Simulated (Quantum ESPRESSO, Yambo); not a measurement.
Related calculations, starting from CdTe (F-43m).

The structure is cubic, space group F-43m (No. 216). Conventional cell: a = 6.480 Å, b = 6.480 Å, c = 6.480 Å, α = 90.00°, β = 90.00°, γ = 90.00°. Nearest to Cd lie 4 Te at 2.81 Å. Nearest to Te lie 4 Cd at 2.81 Å. Farther neighbours and most contacts between anions are not listed.

```xyz
2
Lattice="0.0000 3.2400 3.2400 3.2400 0.0000 3.2400 3.2400 3.2400 0.0000" Properties=species:S:1:pos:R:3 pbc="T T T"
Cd    0.0000    0.0000    0.0000
Te    1.6200    1.6200    1.6200
```

The cell and positions come from the Crystallography Open Database and are kept as given unless a step says otherwise. Spin-orbit coupling is left out unless a run names it.

G0W0 on PBE (4×4×4 mesh, Godby-Needs plasmon pole) with the screening cutoff raised and the other setting held. Program: Yambo 5.3.0.

| run | 1000 × cutoff^(−3/2) (eV^(−3/2)) | G0W0 gap (eV) |
| --- | --- | --- |
| 93 bands, screening to 306.1 eV | 0.1867 | 1.538 |
| 93 bands, screening to 244.9 eV | 0.2609 | 1.533 |
| 93 bands, screening to 197.3 eV | 0.3608 | 1.528 |
| 93 bands, screening to 61.2 eV | 2.089 | 1.498 |

**Question.** Fit the values against 1000 × cutoff^(−3/2) by a straight line and predict the withheld run, 93 bands, screening to 95.2 eV (1000 × cutoff^(−3/2) = 1.077). How good is the prediction?

Least squares: the means are x = 0.7243 and y = 1.524 eV; Σ(x − x̄)(y − ȳ) = -0.04911 and Σ(x − x̄)² = 2.497, so the slope is -0.01967.

G0W0: 1.538 −0.01967 x eV, with an r.m.s. residual of 0.003 eV. It predicts 1.517 eV; the run gave 1.530 eV, a miss of +0.013 eV, 32 % of the range of the series. The form is too simple for this series: the cheapest rung is not yet where the law holds.

With all rows in place the slope between neighbours lies between -0.07596 and +0.002666, so the series is no line and its intercept is not to be trusted.

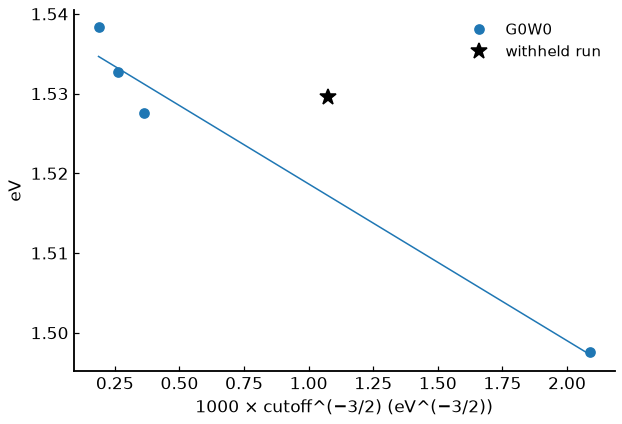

The fit and the withheld run.

Bands and cutoff are coupled, so one setting never gives the basis limit.

Limits: not at the basis limit; no spin-orbit coupling; coarse k mesh.

Wall times in the study that this comes from, which may hold more runs than are used here (PBE, CdTe, 2 atoms, cutoff 94 Ry), all on 4 MPI ranks of Arm Neoverse V1, shared host:

| program | run | k-mesh | bands | wall time |
| --- | --- | --- | --- | --- |
| Quantum ESPRESSO's pw.x | SCF | 6×6×6 | – | 18 s |
| Quantum ESPRESSO's pw.x | states at fixed density | 4×4×4 | 305 | 68 s |

Each time is that of one step. Some steps read the files of earlier runs, which need not all be listed here.

[Paths, hosts, dates, memory and timing lines, banners, echoed tables and standing remarks are left out of the program output.]

[Logs are printed without paths, hosts, clocks, repeated set-up lines and the standing remarks that a program may print on its own settings, such as how far it seeks lower states.]

[Runs of the session that timed out or met a known fault of the program may be left out.]

[Hosts, paths, dates, database ids (printed as entryN), source tags and the programs' standing remarks are cut or masked in the printed files.]

[This study's Quantum ESPRESSO runs used version 7.5.]
